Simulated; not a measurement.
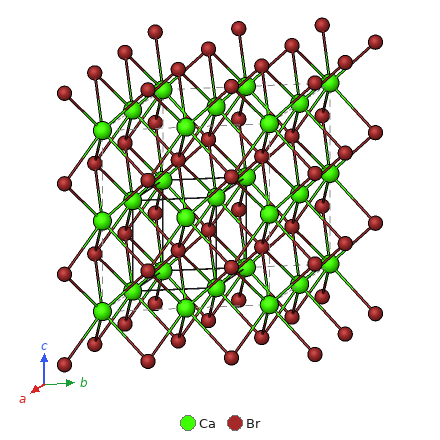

System CaBr (space group P-6m2, No. 187); source of the atomic positions: the input geometry of an electronic-structure calculation (not necessarily at equilibrium).

Bonds are taken as Br–Ca below 3.5 Å; no other contact counts. Simplification: prune 0- and 1-connected atoms, fold 2-connected ones into links.

### What kind of net remains, and which atoms are its nodes?

A uninodal 6-connected, three-periodic net: Ca and Br are 6-connected nodes.

### Name the underlying net.

It is the acs net, known from WC.

### Is the net interpenetrated?

It is a single net, without interpenetration.

### Give the first five terms of the coordination sequence (nodes one, two, three … edges away).

Ca and Br: 6, 20, 42, 74, 114.

The LDA single point behind this (2 atoms in its input) took 15 s of wall time on one thread (processor not recorded). The program was a development build.
